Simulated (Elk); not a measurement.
# Magnetic state of HfCo from several starts

Wanted: the moments of HfCo and the energy of each order that was tried.

Main program and level: Elk 11.2.3 (patched build); PBE; all-electron APW+lo, Dirac cores, scalar-relativistic bands.

**1. The structure**

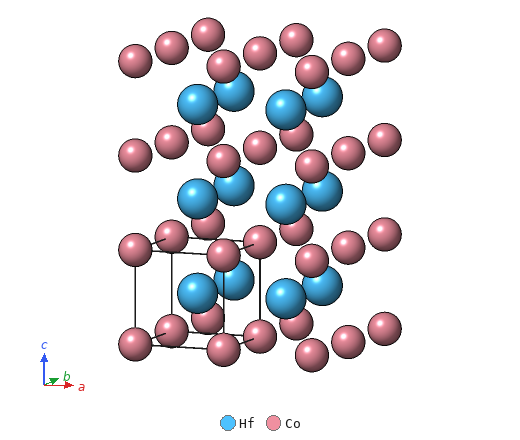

The cell as given, slightly off an axis (hafnium blue, cobalt pink). 2×2×3 cells are drawn. Some periodic images of atoms are drawn too.

**2. Order 1, typed as ferro +**

Parallel moments need no larger cell; this start tests for a ferromagnetic state only.

Moments are seeded by fields in the spheres (the last three columns under atoms), set against the wanted direction and reduced each loop.

elk.in

```
tasks
  0
  33
  73

xctype
  20

rgkmax
  7.0

nempty
  14

swidth
  0.005

reducebf
  0.5

epsengy
  1e-05

maxscl
  100

lmaxi
  3

lmaxapw
  6

lmaxo
  4

nrmtscf
  0.5

stype
  0

spinpol
  .true.

sppath
  './'

avec
  5.97909345832 0.00000000000 0.00000000000
  0.00000000000 5.97909345832 0.00000000000
  0.00000000000 0.00000000000 5.97909345832

atoms
  2
  'Hf.in'
  1
  0.5000000000 0.5000000000 0.5000000000   0.000000 0.000000 0.000000
  'Co.in'
  1
  0.0000000000 0.0000000000 0.0000000000   0.000000 0.000000 -0.150000

ngridk
  8 8 8

plot3d
  0 0 0
  1 0 0
  0 1 0
  0 0 1
  16 16 16
```

Command:

```bash
OMP_NUM_THREADS=2 elk
```

Numbers of over 12 decimals in the logs are rounded to 6 here.

The log of the run:

```text
Warning(gndstate): core states of species 2 leak from the muffin-tin :   0.5148610024E-03

--- INFO.OUT ---
┌─────────────────────────┐
│ Elk code version 11.2.3 │
└─────────────────────────┘

All units are atomic (Hartree, Bohr, etc.)

┌─────────────────────────────────────────────────┐
│ Ground-state run starting from atomic densities │
└─────────────────────────────────────────────────┘

Lattice vectors :
   5.979093458       0.000000000       0.000000000
   0.000000000       5.979093458       0.000000000
   0.000000000       0.000000000       5.979093458

Reciprocal lattice vectors :
   1.050859190       0.000000000       0.000000000
   0.000000000       1.050859190       0.000000000
   0.000000000       0.000000000       1.050859190

Unit cell volume      :    213.7499519
Brillouin zone volume :    1.160469096

Muffin-tin inner radius fraction :   0.1000000000E-01

Nuclei treated as point charges

Species : 1 (Hf)
 parameters loaded from : Hf.in
 name : hafnium
 nuclear charge    :   -72.00000000
 electronic charge :    72.00000000
 atomic mass :    325367.3659
 muffin-tin radius :    2.761255984
 number of radial points in muffin-tin :    349
 inner part over the whole radius :   0.9929157764E-02
 number on inner part of muffin-tin    :    246
 approximate nuclear radius :   0.1000320365E-03
 number of mesh points to nuclear radius :    121
 atomic positions (lattice), magnetic fields (Cartesian) :
  1 :   0.00000000  0.00000000  0.00000000    0.00000000  0.00000000  0.00000000

Species : 2 (Co)
 parameters loaded from : Co.in
 name : cobalt
 nuclear charge    :   -27.00000000
 electronic charge :    27.00000000
 atomic mass :    107428.6517
 muffin-tin radius :    2.366790843
 number of radial points in muffin-tin :    249
 inner part over the whole radius :   0.9674941302E-02
 number on inner part of muffin-tin    :    172
 approximate nuclear radius :   0.7243775530E-04
 number of mesh points to nuclear radius :     76
 atomic positions (lattice), magnetic fields (Cartesian) :
  1 :   0.50000000  0.50000000  0.50000000    0.00000000  0.00000000 -0.15000000

Total number of atoms per unit cell :    2
Total muffin-tin volume :    143.7230110
 ratio of muffin-tin to unit cell volume :   0.6723885069

Spin treatment :
 spin-polarised
 global magnetic field (Cartesian) :    0.000000000       0.000000000       0.000000000
 collinear magnetisation in z-direction

Number of Bravais lattice symmetries :   48
Number of crystal symmetries         :   48
Crystal has inversion symmetry
Real symmetric eigensolver will be used

k-point grid :      8     8     8
k-point offset :    0.000000000       0.000000000       0.000000000
k-point set is reduced with full crystal symmetry group
Total number of k-points :       35

Muffin-tin radius times maximum |G+k| :    7.000000000
 using average radius
Maximum |G+k| for APW functions       :    2.730084275
Maximum (1/2)|G+k|²                   :    3.726680073
Maximum |G| for potential and density :    12.00000000
Constant for pseudocharge density :    8
 order of it for each species :   13  13
 order of it for pair densities of each species (exact exchange by exxq0 0: 13) :   11   8
Radial integration step length :    1

G-vector grid sizes :     24    24    24
Number of G-vectors :     6235

Maximum angular momentum used for
 APW functions            :    6
 outer part of muffin-tin :    4
 inner part of muffin-tin :    3

Total nuclear charge    :   -99.00000000
Total core charge       :    58.00000000
Total valence charge    :    41.00000000
Total excess charge     :    0.000000000
Total electronic charge :    99.00000000

Effective Wigner radius, rₛ :   0.8017901942

Number of empty states         :     28
Total number of valence states :     98
Total number of core states    :     58

Third-order local-orbitals added for an l without core states : T
Total number of local-orbitals :     56

Exchange-correlation functional :     20     0     0
 Perdew-Burke-Ernzerhof, Phys. Rev. Lett. 77, 3865 (1996)
 gradient requirement :    1
 generalised gradient approximation (GGA)

Smearing type :    0
 Gaussian
Smearing width :   0.5000000000E-02
Effective electronic temperature (K) :    1578.875124

Mixing type :    3
 Broyden mixing, J. Phys. A: Math. Gen. 17, L317 (1984)

Kohn-Sham potential initialised from atomic data

┌──────────────────────────────┐
│ Self-consistent loop started │
└──────────────────────────────┘

┌─────────────────┐
│ Loop number : 1 │
└─────────────────┘

Energies :
 Fermi                       :     0.205093
 sum of occupied eigenvalues :     -10041.817843322
 electron kinetic            :      18302.602234209
 core electron kinetic       :      17628.986321090
 Coulomb                     :     -34424.097577119
 Coulomb potential           :     -27860.880850699
 nuclear-nuclear             :     -1663.7026323887
 electron-nuclear            :     -37702.469323363
 Hartree                     :      4942.0743786335
 Madelung                    :     -20493.657151769
 xc potential                :     -483.47557765116
 xc effective B-field        :    -0.28954009138171E-01
 external B-field            :      0.000000
 exchange                    :     -364.30524026364
 correlation                 :     -5.611173
 electron entropic           :    -0.41658650564510E-03
 total energy                :     -16491.412172612
 (external B-field energy excluded from total)

Density of states at Fermi energy :    33.32692045
 (states/Hartree/unit cell)

Estimated indirect band gap :   0.5531962609E-03
 from k-point 25 to k-point 34
Estimated direct band gap   :   0.6805294281E-02
 at k-point 25

Charges :
 core                        :    58.00000000
 valence                     :    41.00000000
 interstitial                :    2.175501942
 muffin-tins (core leakage)
  species : 1 (Hf)
   atom 1                    :    69.85568059     ( -0.6738203047E-04)
  species : 2 (Co)
   atom 1                    :    26.96881747     (  0.5137387117E-03)
 total in muffin-tins        :    96.82449806
 total calculated charge     :    98.99418160
 total charge                :    99.00000000
 error                       :   0.5818404383E-02

Moments :
 interstitial                :  -0.1028256408
 muffin-tins
  species : 1 (Hf)
   atom 1                    :  -0.1572019437
  species : 2 (Co)
   atom 1                    :    1.078150927
 total in muffin-tins        :   0.9209489829
 total moment                :   0.8181233421

┌─────────────────┐
│ Loop number : 2 │
└─────────────────┘

Energies :
 Fermi                       :     0.208997
 sum of occupied eigenvalues :     -10041.813489349
 electron kinetic            :      18302.714196258
 core electron kinetic       :      17629.012551060
 Coulomb                     :     -34423.864276541
 Coulomb potential           :     -27860.839604626
 nuclear-nuclear             :     -1663.7026323887
 electron-nuclear            :     -37702.039727456
 Hartree                     :      4941.8780833037
 Madelung                    :     -20493.444474228
 xc potential                :     -483.62292587816
 xc effective B-field        :    -0.30838210143343E-01
 external B-field            :      0.000000
 exchange                    :     -364.25611476485
 correlation                 :     -5.611206
 electron entropic           :    -0.41771749422685E-03
 total energy                :     -16491.017818347
 (external B-field energy excluded from total)

Density of states at Fermi energy :    33.41739954
 (states/Hartree/unit cell)

Estimated indirect band gap :   0.9853777750E-03
 from k-point 30 to k-point 34
Estimated direct band gap   :   0.6732485058E-02
 at k-point 34

Charges :
 core                        :    58.00000000
 valence                     :    41.00000000
 interstitial                :    2.196591716
 muffin-tins (core leakage)
  species : 1 (Hf)
   atom 1                    :    69.89372822     ( -0.6738324692E-04)
  species : 2 (Co)
   atom 1                    :    26.90968007     (  0.5162544826E-03)
 total in muffin-tins        :    96.80340828
 total calculated charge     :    98.99419488
 total charge                :    99.00000000
 error                       :   0.5805123015E-02

Moments :
 interstitial                :  -0.1073755813
 muffin-tins
  species : 1 (Hf)
   atom 1                    :  -0.1682426732
  species : 2 (Co)
   atom 1                    :    1.110865046
 total in muffin-tins        :   0.9426223726
 total moment                :   0.8352467913

RMS change in Kohn-Sham potential (target) :    4.520004062     (  0.1000000000E-05)
Absolute change in total energy (target)   :   0.3943542658     (  0.1000000000E-04)

[... loops 3 to 21 left out ...]

┌──────────────────┐
│ Loop number : 22 │
└──────────────────┘

Energies :
 Fermi                       :     0.339071
 sum of occupied eigenvalues :     -10034.921823255
 electron kinetic            :      18303.203939601
 core electron kinetic       :      17629.005062580
 Coulomb                     :     -34424.903293311
 Coulomb potential           :     -27855.159322743
 nuclear-nuclear             :     -1663.7026323887
 electron-nuclear            :     -37709.883786740
 Hartree                     :      4948.6831258180
 Madelung                    :     -20497.323631939
 xc potential                :     -482.93997088124
 xc effective B-field        :    -0.26469181138292E-01
 external B-field            :      0.000000
 exchange                    :     -364.02133199191
 correlation                 :     -5.614500
 electron entropic           :    -0.48827279001919E-03
 total energy                :     -16491.335674404
 (external B-field energy excluded from total)

Density of states at Fermi energy :    39.06182320
 (states/Hartree/unit cell)

Estimated indirect band gap :   0.1316514298E-02
 from k-point 35 to k-point 33
Estimated direct band gap   :   0.1784838016E-02
 at k-point 35

Charges :
 core                        :    58.00000000
 valence                     :    41.00000000
 interstitial                :    2.297070236
 muffin-tins (core leakage)
  species : 1 (Hf)
   atom 1                    :    70.47119663     ( -0.6741447905E-04)
  species : 2 (Co)
   atom 1                    :    26.23173314     (  0.5148610386E-03)
 total in muffin-tins        :    96.70292976
 total calculated charge     :    98.99503763
 total charge                :    99.00000000
 error                       :   0.4962370401E-02

Moments :
 interstitial                :  -0.4712210599E-01
 muffin-tins
  species : 1 (Hf)
   atom 1                    :  -0.8869702231E-01
  species : 2 (Co)
   atom 1                    :    1.009500599
 total in muffin-tins        :   0.9208035764
 total moment                :   0.8736814704

RMS change in Kohn-Sham potential (target) :   0.2984566079E-06 (  0.1000000000E-05)
Absolute change in total energy (target)   :   0.7826329238E-05 (  0.1000000000E-04)

Convergence targets achieved

┌──────────────────┐
│ Loop number : 23 │
└──────────────────┘

Energies :
 Fermi                       :     0.339071
 sum of occupied eigenvalues :     -10034.921826317
 electron kinetic            :      18303.203945069
 core electron kinetic       :      17629.005062694
 Coulomb                     :     -34424.903298234
 Coulomb potential           :     -27855.159323558
 nuclear-nuclear             :     -1663.7026323887
 electron-nuclear            :     -37709.883795768
 Hartree                     :      4948.6831299225
 Madelung                    :     -20497.323636455
 xc potential                :     -482.93997878358
 xc effective B-field        :    -0.26469131066002E-01
 external B-field            :      0.000000
 exchange                    :     -364.02133266372
 correlation                 :     -5.614500
 electron entropic           :    -0.48827019113759E-03
 total energy                :     -16491.335674529
 (external B-field energy excluded from total)

Density of states at Fermi energy :    39.06161529
 (states/Hartree/unit cell)

Estimated indirect band gap :   0.1316522379E-02
 from k-point 35 to k-point 33
Estimated direct band gap   :   0.1784829085E-02
 at k-point 35

Charges :
 core                        :    58.00000000
 valence                     :    41.00000000
 interstitial                :    2.297070007
 muffin-tins (core leakage)
  species : 1 (Hf)
   atom 1                    :    70.47119603     ( -0.6741447748E-04)
  species : 2 (Co)
   atom 1                    :    26.23173396     (  0.5148610024E-03)
 total in muffin-tins        :    96.70292999
 total calculated charge     :    98.99503763
 total charge                :    99.00000000
 error                       :   0.4962370205E-02

Moments :
 interstitial                :  -0.4712096066E-01
 muffin-tins
  species : 1 (Hf)
   atom 1                    :  -0.8869727512E-01
  species : 2 (Co)
   atom 1                    :    1.009500713
 total in muffin-tins        :   0.9208034377
 total moment                :   0.8736824770

┌──────────────────────────────┐
│ Self-consistent loop stopped │
└──────────────────────────────┘

Warning : core states of species 2 leak from the muffin-tin :   0.5148610024E-03

Wrote STATE.OUT
```

The job ended after 22 s (2 threads of Arm Neoverse V2, shared host; peak memory 0.07 GiB).

Spin moment in the muffin-tin sphere by atom:

| atom | spin moment in the muffin-tin sphere (μB) |
| --- | --- |
| Hf1 | -0.09 |
| Co2 | 1.01 |

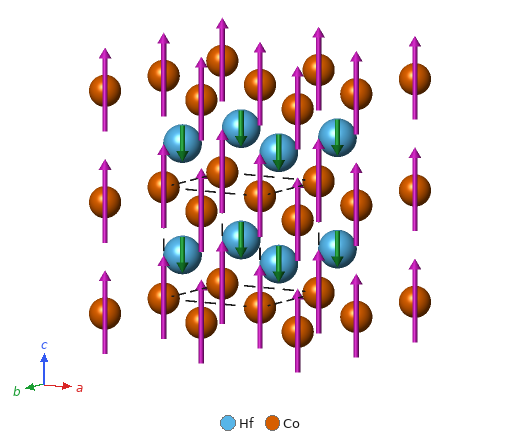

Spin moment in the muffin-tin sphere as arrows, the longest 1.01 μB. Up and down stand for the sign. Arrows give size and sign along the axis of quantisation, drawn up and down the page. Each arrow also spans its atom, so small moments look longer than they are. The two directions have two colours. 2×2×2 cells are drawn. Some periodic images of atoms are drawn too.

Numbers from this step:

```
density of states at the Fermi level : 1.435 states/eV/cell
moment between the spheres           : -0.04712 μB
magnetization                        : 0.8737 μB
final state                          : ferromagnetic
```

After 23 cycles the largest moment stands at 1.01 μB.

(Part 1 of 3 ends here.)

[Logs and program files are shortened in this print: banners, set-up blocks, solver, clock and traceback lines can be left out without a mark of their own.]

[Logs are printed without paths, hosts, clocks, repeated set-up lines and the standing remarks that a program may print on its own settings, such as how far it seeks lower states.]

[Hosts, paths, dates, database ids (printed as entryN), source tags and the programs' standing remarks are cut or masked in the printed files.]

[Where a cell is said to come from a database of computed structures, the database is the Materials Project.]
